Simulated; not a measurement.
# Counting the atoms in a cell of HfCo

HfCo in the cubic space group Pm3̄m; a = 3.170 Å. This is the relaxed structure, by r²SCAN.

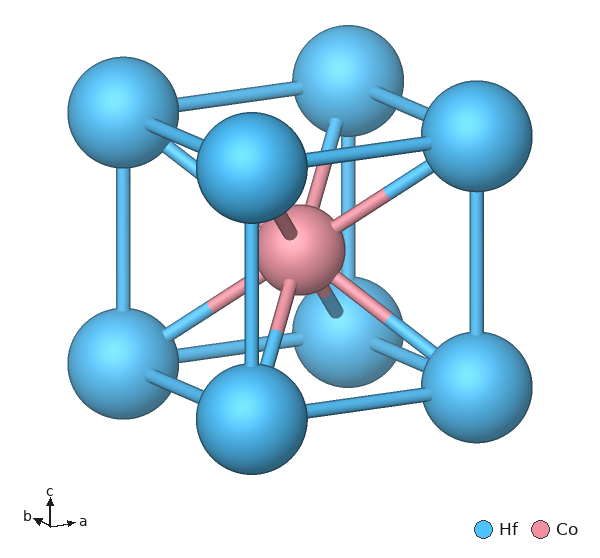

An atom on a face belongs half to this cell, one on an edge a quarter and one at a corner an eighth, since the neighbouring cells share it. That gives:

| element | place | drawn | share of each | atoms |
| --- | --- | --- | --- | --- |
| Hf | at a corner | 8 | 1/8 | 1 |
| Co | inside | 1 | 1 | 1 |

So the cell holds 1 Hf and 1 Co, which is one formula unit of HfCo.

Its volume is 31.87 Å³ and the atoms in it weigh 237.42 u, so the density is 237.42 × 1.6605 / 31.87 = 12.37 g/cm³.

The structure is taken as given: this run doesn't tell whether it is the form that the compound takes at room conditions.

Run time: 21 s on 4 threads of Arm Neoverse V2, shared host (cell relaxation, r2SCAN, spin-polarised, HfCo, 2 atoms, k-mesh 12×12×12, cutoff 500 eV).
